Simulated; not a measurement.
# Run report: YCo2, single-point calculation

The run: single-point calculation of YCo2 (Fd-3m, 6 atoms in the cell). Method and program: DFT PBE, scalar-relativistic, plane waves, PAW, spin-polarised.

The structure derives from an entry of the Crystallography Open Database. It belongs to a series of runs on one base structure; here: structure reported for this formula (Fd-3m, No. 227). Figures and captions count atoms from 1; the log counts them from 0 in places.

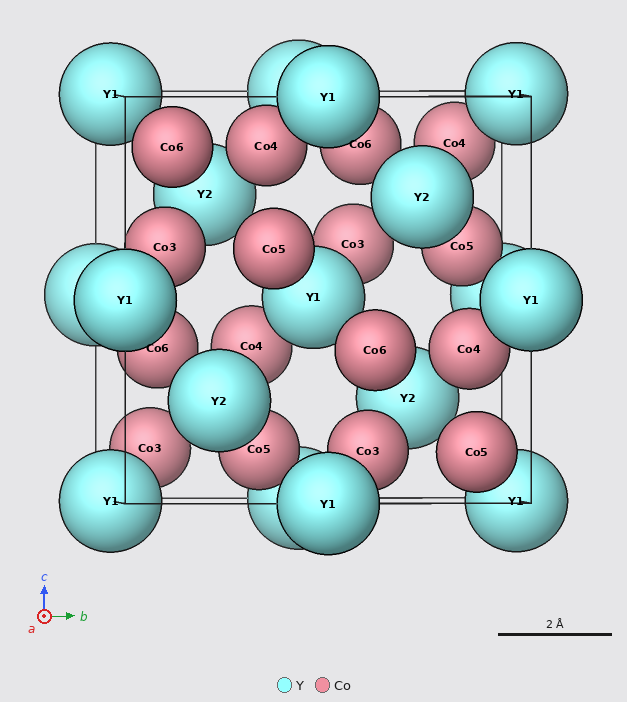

The structure (spheres-only view of the cell 4 times as large as that of the calculation, set on its symmetry axes, seen at an oblique angle; atoms are numbered from 1 in the order of the input).

## Input file
```yaml
crystal:
  lattice:
    - [0.0, 3.6075, 3.6075]
    - [3.6075, 0.0, 3.6075]
    - [3.6075, 3.6075, 0.0]
  atoms:
    - { symbol: "Y", position: [0.5, 0.5, 0.5] }
    - { symbol: "Y", position: [0.75, 0.75, 0.75] }
    - { symbol: Co, position: [0.125, 0.125, 0.125], spin: 3.0 }
    - { symbol: Co, position: [0.625, 0.125, 0.125], spin: 3.0 }
    - { symbol: Co, position: [0.125, 0.125, 0.625], spin: 3.0 }
    - { symbol: Co, position: [0.125, 0.625, 0.125], spin: 3.0 }
basis:
  ecutwfc: 420
kpoints:
  mp_grid: { grid: [4, 4, 4] }
hamiltonian:
  xc: pbe
scf:
  occupations: { method: gaussian, width: 0.1 }
  lower_state_search: "off"
output:
  forces: true
  stress: true
  eigenvalues: true
  populations: true
magnetization:
  spin_polarized: true
```

Launch command:
```bash
dft run input.yaml --threads 1 --pin off --max-ram 2560MiB --backend cpu --events-out ev --progress --plain --runs-dir out
```

## The program's output
```
Engine: dft, x86_64-unknown-linux-gnu
Pseudopotentials: kind: paw
Pseudopotential: Y, paw, valence charge 11, recommended cutoff 420 eV (normal), Y.paw
Pseudopotential: Co, paw, valence charge 17, recommended cutoff 420 eV (normal), Co.paw
Functional definition: PBE
  parameter kappa = 0.804
  parameter beta = 0.06672455060314922
  exchange = pbe_x(kappa = kappa, mu = beta*pi^2/3)
  correlation = pbe_c(beta = beta)
Crystal: 6 atoms, lattice volume = 93.896 Å³
Basis set: ecut = 420 eV, 1837 PW (Γ), exchange–correlation on 72×72×72 points (8 copies of the dense FFT grid, shifted against one another)
Bands: 62, of which v1, the nominal top of the filled ones, is band 45 counted from 1 (44 counted from 0)
Symmetry: 48 space group operations
Space group: Fd-3m (ITA 227), of the structure as read, at distance tolerance 4.5e-5 Å
Magnetic group: BNS 227.128 (UNI 1630), of the structure as read, at distance tolerance 4.5e-5 Å
k-points: 8 of 64
Non-local potential: Y, projectors of the file, l = 0: 3, l = 1: 2, l = 2: 2, l = 3: 1
Non-local potential: Co, projectors of the file, l = 0: 3, l = 1: 2, l = 2: 3, l = 3: 1
PAW form: soft (Blöchl's): semilocal exchange-correlation on the pseudo side does not see the compensation charge
PAW one-centre angular grid: Y, 590 points (default); XC on 64 Gauss nodes
PAW one-centre angular grid: Co, 590 points (default); XC on 64 Gauss nodes
Initial density: superposition of atomic densities (chi_scale 0.1, normalization cell, long waves kept (reshape's long-wave potential 0.00 eV rms))
Starting moments: Σ|m| = 12 μB on 4 of 6 sites
Initial wavefunctions: pseudopotential atomic-orbital guess
Functional: x = pbe(κ = 0.804, μ = 0.2195149727645171), c = pbe(β = 0.06672455060314922)
SCF iter   1: F=—  HF=-28203.245739 eV  |F-HF|=—  |Δ(HF+E_count)|=         —  Δρ=1.48e-1 (↑1.48e-1 ↓4.92e-2)  dr2=2.39e1  dr2_m=2.87e0  M=7.802 μB ∫|m|=9.507 μB  β_m=0.30  ethr=3.10e-3  ⟨swp⟩=5.6  Hψ=3107  notcnv=0  defer=5
preconditioner: auto → Resta (q_TF=auto, 2.709 Å⁻¹)  ε∞=8.0  [insulator: Δε(μ)=0.140 eV  Ē_g=10.627 eV  σ=0.100 eV  W_gap=0.65  n_scr=26 (ndim 8)  ℏωp=28.2 eV  f_vac=0.000  D(μ)=5.86/eV (n_scr^D=58)  ε∞_Penn≈8.0]
spin=Collinear: Resta preconditioning applied to the charge; magnetization (m = ρ↑ − ρ↓) channel mixes plain (no charge-response kernel on spin).
SCF iter   2: F=—  HF=-28202.558388 eV  |F-HF|=—  |Δ(HF+E_count)|=   6.87e-1  Δρ=2.02e-1 (↑7.09e-2 ↓2.02e-1)  dr2=1.54e1  dr2_m=1.54e1  M=4.101 μB ∫|m|=6.831 μB  β_m=0.30  ethr=3.10e-3  ⟨swp⟩=2.3  Hψ=2054  notcnv=0  defer=112
preconditioner: auto → Kerker (q_TF=auto, 2.709 Å⁻¹)  [metal: Δε(μ)=0.009 eV  Ē_g=10.970 eV  σ=0.100 eV  W_gap=0.05  n_scr=26 (ndim 8)  ℏωp=28.2 eV  f_vac=0.000  D(μ)=10.66/eV (n_scr^D=168)]
spin=Collinear: Kerker preconditioning applied to the charge; magnetization (m = ρ↑ − ρ↓) channel mixes plain (no charge-response kernel on spin).
SCF iter   3: F=—  HF=-28201.339979 eV  |F-HF|=—  |Δ(HF+E_count)|=    1.22e0  Δρ=1.02e-1 (↑1.02e-1 ↓8.92e-2)  dr2=3.03e-1  dr2_m=7.78e0  M=5.769 μB ∫|m|=8.481 μB  β_m=0.30  ethr=3.10e-3  ⟨swp⟩=2.0  Hψ=1600  notcnv=0  defer=124
SCF iter   4: F=—  HF=-28202.265729 eV  |F-HF|=—  |Δ(HF+E_count)|=   9.26e-1  Δρ=1.28e-1 (↑6.49e-2 ↓1.28e-1)  dr2=3.67e0  dr2_m=7.94e0  M=4.438 μB ∫|m|=7.467 μB  β_m=0.30  ethr=3.36e-4  ⟨swp⟩=2.1  Hψ=1825  notcnv=0  defer=120
Mixer restart at iter 4: flushing history
spin-set hold released at iteration 4 (the charge has settled, or the pull on large starting moments outlasts its swing): the magnetisation degrees of freedom join the quasi-Newton model from the next iteration; the mixer history was flushed
SCF iter   5: F=—  HF=-28202.553028 eV  |F-HF|=—  |Δ(HF+E_count)|=   2.87e-1  Δρ=7.00e-2 (↑7.00e-2 ↓5.43e-2)  dr2=1.20e-1  dr2_m=3.30e0  M=4.704 μB ∫|m|=7.759 μB  β_m=0.47  ethr=3.36e-4  ⟨swp⟩=2.1  Hψ=1944  notcnv=0  defer=121
SCF iter   6: F=—  HF=-28203.610858 eV  |F-HF|=—  |Δ(HF+E_count)|=    1.06e0  Δρ=1.09e-1 (↑1.28e-2 ↓1.09e-1)  dr2=8.61e0  dr2_m=2.67e0  M=3.722 μB ∫|m|=6.437 μB  β_m=0.12  ethr=1.33e-4  ⟨swp⟩=2.6  Hψ=1960  notcnv=0  defer=121  recentre
SCF iter   7: F=—  HF=-28202.781765 eV  |F-HF|=—  |Δ(HF+E_count)|=   8.29e-1  Δρ=5.59e-2 (↑5.59e-2 ↓3.98e-2)  dr2=1.24e-1  dr2_m=1.95e0  M=4.435 μB ∫|m|=7.451 μB  β_m=0.41  ethr=1.33e-4  ⟨swp⟩=2.2  Hψ=1975  notcnv=0  defer=121
SCF iter   8: F=—  HF=-28203.091555 eV  |F-HF|=—  |Δ(HF+E_count)|=   3.10e-1  Δρ=9.56e-3 (↑9.56e-3 ↓4.14e-3)  dr2=4.04e-2  dr2_m=2.20e-2  M=3.765 μB ∫|m|=6.477 μB  β_m=0.59  ethr=1.33e-4  ⟨swp⟩=2.1  Hψ=1594  notcnv=0  defer=123
SCF iter   9: F=—  HF=-28203.107550 eV  |F-HF|=—  |Δ(HF+E_count)|=   1.60e-2  Δρ=5.29e-3 (↑4.56e-3 ↓5.29e-3)  dr2=4.90e-2  dr2_m=2.74e-3  M=3.738 μB ∫|m|=6.278 μB  β_m=0.80  ethr=4.49e-5  ⟨swp⟩=2.1  Hψ=1500  notcnv=0  defer=123
SCF iter  10: F=—  HF=-28203.111358 eV  |F-HF|=—  |Δ(HF+E_count)|=   3.81e-3  Δρ=1.08e-3 (↑1.08e-3 ↓9.54e-4)  dr2=2.01e-3  dr2_m=1.89e-4  M=3.738 μB ∫|m|=6.124 μB  β_m=0.76  ethr=4.49e-5  ⟨swp⟩=1.5  Hψ=1040  notcnv=0  defer=123
SCF iter  11: F=—  HF=-28203.111739 eV  |F-HF|=—  |Δ(HF+E_count)|=   3.82e-4  Δρ=1.34e-3 (↑5.42e-4 ↓1.34e-3)  dr2=2.43e-3  dr2_m=1.59e-4  M=3.731 μB ∫|m|=6.071 μB  β_m=0.76  ethr=2.23e-6  ⟨swp⟩=2.2  Hψ=1515  notcnv=0  defer=123
SCF iter  12: F=—  HF=-28203.111704 eV  |F-HF|=—  |Δ(HF+E_count)|=   3.48e-5  Δρ=4.40e-4 (↑1.15e-4 ↓4.40e-4)  dr2=9.98e-5  dr2_m=6.34e-5  M=3.734 μB ∫|m|=6.064 μB  β_m=0.73  ethr=2.23e-6  ⟨swp⟩=1.3  Hψ=912  notcnv=0  defer=123
SCF iter  13: F=—  HF=-28203.111722 eV  |F-HF|=—  |Δ(HF+E_count)|=   1.81e-5  Δρ=9.80e-5 (↑9.80e-5 ↓5.89e-5)  dr2=1.73e-5  dr2_m=1.09e-6  M=3.734 μB ∫|m|=6.052 μB  β_m=0.86  ethr=1.11e-7  ⟨swp⟩=1.6  Hψ=1053  notcnv=0  defer=123
SCF iter  14: F=—  HF=-28203.111723 eV  |F-HF|=—  |Δ(HF+E_count)|=   9.07e-7  Δρ=2.83e-5 (↑1.38e-5 ↓2.83e-5)  dr2=1.22e-6  dr2_m=9.22e-8  M=3.733 μB ∫|m|=6.048 μB  β_m=0.93  ethr=1.92e-8  ⟨swp⟩=1.6  Hψ=955  notcnv=0  defer=123
SCF iter  15: F=-28203.111723 eV  HF=-28203.111723 eV  |F-HF|=1.16e-8  |Δ(HF+E_count)|=   4.09e-8  Δρ=3.88e-6 (↑2.75e-6 ↓3.88e-6)  dr2=1.77e-8  dr2_m=2.47e-9  M=3.733 μB ∫|m|=6.047 μB  ethr=1.11e-10  ⟨swp⟩=8.5  Hψ=3979  notcnv=0
SCF 1 converged in 15 iterations: F = -28203.111723 eV  dr2 = 1.77e-8
  greatest PAW one-centre occupation: 1.001 electrons in one spin orbital (limit 2), on the Co atom at site 5 (counted from 0), in its partial waves of l = 1
```

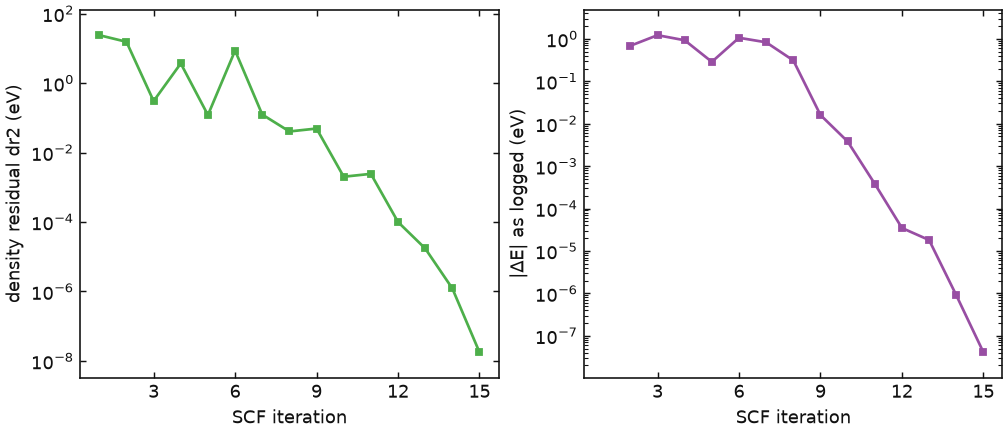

Convergence of the self-consistent field: density residual dr2 and size of the energy change against the SCF iteration. The residual falls unevenly and jumps up by a factor of two or more 2 times on the way down.

```
SCF converged after 15 iterations
Magnetization: 3.7328 μB (46.8664 up, 43.1336 down)
Absolute magnetization: 6.0478 μB (∫|ρ↑−ρ↓|, with the PAW one-centre terms)
Spin contamination: 0.3909 ħ² per cell (⟨S²⟩ above its minimum at these occupations)
Per-site moments (μB) at R_I (Å): [(-0.22223113684689363, 1.2338621554057325), (-0.2222311368468934, 1.2338621554057327), (1.2173275419792389, 1.0522411816663186), (1.217327541979239, 1.0522411816663186), (1.2173275419792393, 1.0522411816663186), (1.2173275419792393, 1.0522411816663186)]
Free energy (F): -28203.111723 eV
Harris-Foulkes:  -28203.111723 eV  (|F-HF|=1.16e-8)
Internal energy: -28203.074226 eV  (E = F + TS)
E sigma→0 (E₀):  -28203.092974 eV
Entropy (-TS):   -0.037498 eV (-6.250 meV/atom)
Fermi energy:    15.264354 eV
--- Per-component energies (eV) ---
  E_band       = -1292.891263
  E_kinetic    = 2433.489011
  E_local      = -15162.842007  (includes V_loc(G=0)·N_el)
  E_nonlocal   = 1915.991188
  E_hartree    = 6403.895777
  E_xc         = -984.905788
  E_vxc        = -1221.730771  (∫ρ·V_xc dr)
  E_paw        = -11713.252534  (= ΣΔE_a)
  E_vpaw       = -2065.571435  (= ΣTr[D̂ρ^β])
  E_aug_tail   = 0.000265  (compensation charges beyond the density's cutoff)
  E_ewald      = -11095.450138
  E_smearing   = -0.037498  (= −TS)
  E_closure    = 0.000000  (closes the sum)
  Σ components = -28203.111723   (vs F -28203.111723, Δ=0.00e0)
--- Forces (eV/Å), atoms counted from 1 ---
  atom   1  Y     -0.00000000    -0.00000000     0.00000000
  atom   2  Y     -0.00000000     0.00000000     0.00000000
  atom   3  Co     0.00000000    -0.00000000     0.00000000
  atom   4  Co     0.00000000    -0.00000000    -0.00000000
  atom   5  Co     0.00000000     0.00000000    -0.00000000
  atom   6  Co     0.00000000    -0.00000000     0.00000000
  max |Σ_I F_I| component: 3.01e-17 eV/Å
--- Stress (GPa, compression-positive) ---
       -1.468180      -0.000000       0.000000
       -0.000000      -1.468180      -0.000000
       -0.000000      -0.000000      -1.468180
  P = ⅓ Tr σ = -1.4682 GPa (-14.682 kbar)
--- Band table (eV; the first three rows and the last of 16) ---
  k-point 0 ↑: bands = ["-80.2087", "-80.1826", "-80.1826", "-80.1826", "-43.6980", "-43.5440", "-43.5440", "-43.5440", "-43.4273", "-43.4273", "-43.3963", "-43.3963", "-43.3963", "-43.3570", "-43.3570", "-43.3570", "-26.6980", "-26.4752", "-6.9513", "-6.9513", "-6.9513", "-6.4445", "-6.4445", "-6.4445", "8.2850", "11.3953", "11.6388", "11.6388", "11.6388", "12.6044", "12.6044", "12.6307", "12.6307", "12.6307", "13.9753", "13.9753", "13.9933", "13.9933", "13.9933", "14.0333", "14.0333", "14.0333", "14.5556", "14.5556", "15.0608", "15.0608", "15.0608", "15.4342", "15.4342", "15.4342", "16.1058", "17.1639", "17.1639", "17.1639", "21.1318", "21.1318", "22.4848", "22.7301", "22.7301", "22.7301", "24.5524", "24.5524"]
  k-point 1 ↑: bands = ["-80.2059", "-80.1854", "-80.1827", "-80.1827", "-43.6799", "-43.5519", "-43.5395", "-43.5395", "-43.4230", "-43.4230", "-43.4068", "-43.3968", "-43.3968", "-43.3654", "-43.3654", "-43.3570", "-26.6745", "-26.4988", "-6.9828", "-6.9828", "-6.9578", "-6.4500", "-6.4106", "-6.4106", "8.9339", "11.4749", "11.7387", "11.7387", "11.8399", "12.3527", "12.6200", "12.6200", "12.7304", "12.7304", "13.6051", "13.6051", "13.6144", "13.6992", "13.6992", "13.9737", "14.0051", "14.0051", "14.0820", "14.3108", "14.3108", "15.0603", "15.5123", "15.6492", "15.6492", "16.0631", "16.0631", "17.0361", "17.0361", "18.4294", "20.7720", "20.7720", "21.6311", "22.9370", "22.9370", "23.0992", "23.0992", "23.1810"]
  k-point 2 ↑: bands = ["-80.2021", "-80.1892", "-80.1827", "-80.1827", "-43.6568", "-43.5647", "-43.5349", "-43.5349", "-43.4175", "-43.4159", "-43.4159", "-43.3984", "-43.3984", "-43.3754", "-43.3754", "-43.3570", "-26.6419", "-26.5315", "-7.0108", "-7.0108", "-6.9770", "-6.4410", "-6.3803", "-6.3803", "10.1086", "11.0705", "11.8342", "11.8843", "11.8843", "12.3334", "12.7339", "12.7339", "12.9707", "13.0192", "13.0192", "13.0250", "13.0250", "13.0647", "13.3864", "13.3864", "13.9543", "14.0253", "14.0253", "14.1570", "14.1570", "15.0599", "16.1474", "16.2112", "16.2112", "16.3495", "16.3495", "17.1466", "17.1466", "17.6636", "20.3749", "20.3749", "21.0377", "21.8389", "21.8389", "24.1447", "24.1447", "25.3133"]
  k-point 7 ↓: bands = ["-78.7302", "-78.7302", "-78.7168", "-78.7168", "-42.0973", "-42.0973", "-42.0466", "-42.0466", "-42.0198", "-42.0198", "-42.0162", "-42.0162", "-41.9851", "-41.9851", "-41.9707", "-41.9707", "-26.7179", "-26.7179", "-7.2611", "-7.2611", "-6.8700", "-6.8700", "-6.4688", "-6.4688", "10.9006", "10.9006", "12.3577", "12.3577", "13.0063", "13.0063", "13.3596", "13.3596", "13.6627", "13.6627", "13.8521", "13.8521", "14.1907", "14.1907", "14.2867", "14.2867", "14.6220", "14.6220", "15.0037", "15.0037", "15.6846", "15.6846", "16.0733", "16.0733", "17.2220", "17.2220", "17.2828", "17.2828", "18.5830", "18.5830", "19.7339", "19.7339", "19.8269", "19.8269", "23.0556", "23.0556", "24.8499", "24.8499"]
--- Löwdin populations: 6 sites ---
  site symbol       q [e]    m [muB]
     0      Y     11.1261    -0.4582
     1      Y     11.1261    -0.4582
     2     Co     16.7218     1.2213
     3     Co     16.7218     1.2213
     4     Co     16.7218     1.2213
     5     Co     16.7218     1.2213
  spilling = 0.009563 (of n_electrons = 90.000000)
```

## File populations.tsv
```
# site	symbol	l	j	q_up	q_dn
# orbitals = lowdin
# n_electrons = 90.000000
# spilling = 0.009563
0	Y	0_4S	-	0.974104	0.974815
0	Y	0_5S	-	0.380412	0.406243
0	Y	1_4P	-	2.976329	2.980920
0	Y	2_4D	-	1.003097	1.430140
1	Y	0_4S	-	0.974104	0.974815
1	Y	0_5S	-	0.380412	0.406243
1	Y	1_4P	-	2.976329	2.980920
1	Y	2_4D	-	1.003097	1.430140
2	Co	0_3S	-	0.989949	0.990502
2	Co	0_4S	-	0.417963	0.435994
2	Co	1_3P	-	2.996916	2.997438
2	Co	2_3D	-	4.566711	3.326332
3	Co	0_3S	-	0.989949	0.990502
3	Co	0_4S	-	0.417963	0.435994
3	Co	1_3P	-	2.996916	2.997438
3	Co	2_3D	-	4.566711	3.326332
4	Co	0_3S	-	0.989949	0.990502
4	Co	0_4S	-	0.417963	0.435994
4	Co	1_3P	-	2.996916	2.997438
4	Co	2_3D	-	4.566711	3.326332
5	Co	0_3S	-	0.989949	0.990502
5	Co	0_4S	-	0.417963	0.435994
5	Co	1_3P	-	2.996916	2.997438
5	Co	2_3D	-	4.566711	3.326332
```

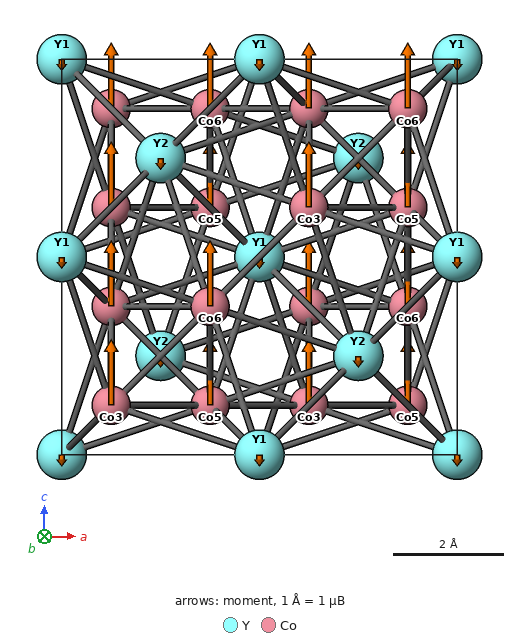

Magnetic moments of the sites as orange arrows (ball-and-stick view of the cell 4 times as large as that of the calculation, set on its symmetry axes, along the b axis; atoms are numbered from 1 in the order of the input); small moments hardly show. The run is collinear, so the axis drawn is arbitrary. Site moments: all 4 Co atoms (1.22 μB); Y1, Y2 (−0.22 μB). They are counted near the atoms and needn't add up to the moment of the cell.

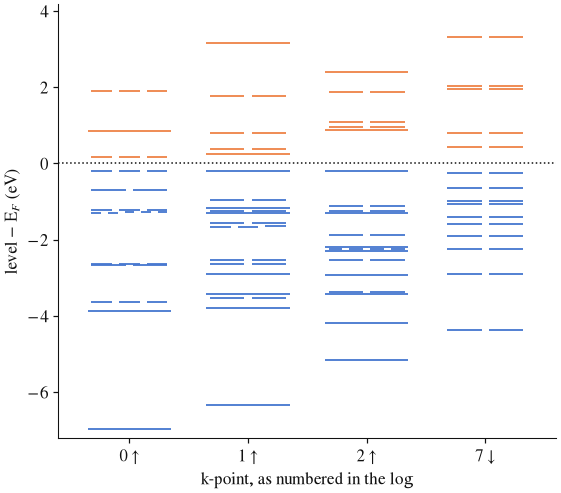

Kohn–Sham levels near the Fermi level (dotted) at the few k-points that the log prints; levels within 0.02 eV of each other stand side by side. The system is metallic on the full mesh.

## Results in brief

- outcome: converged
- space group (tolerance 0.01 Å): Fd-3m (227)
- electrons treated: 90
- free energy: −28203.1117 eV
- Fermi energy: 15.264 eV
- gap on the k-point mesh: none (metallic)
- net moment of the cell: 3.73 μB
- integrated absolute moment: 6.05 μB
- pressure: −1.47 GPa
- largest force (length of the vector): under 0.001 eV/Å
- hardware: 1 thread of Intel Xeon (Granite Rapids), 192 GiB of memory available, shared host
- wall time: 4.9 s
- peak memory: 0.48 GiB
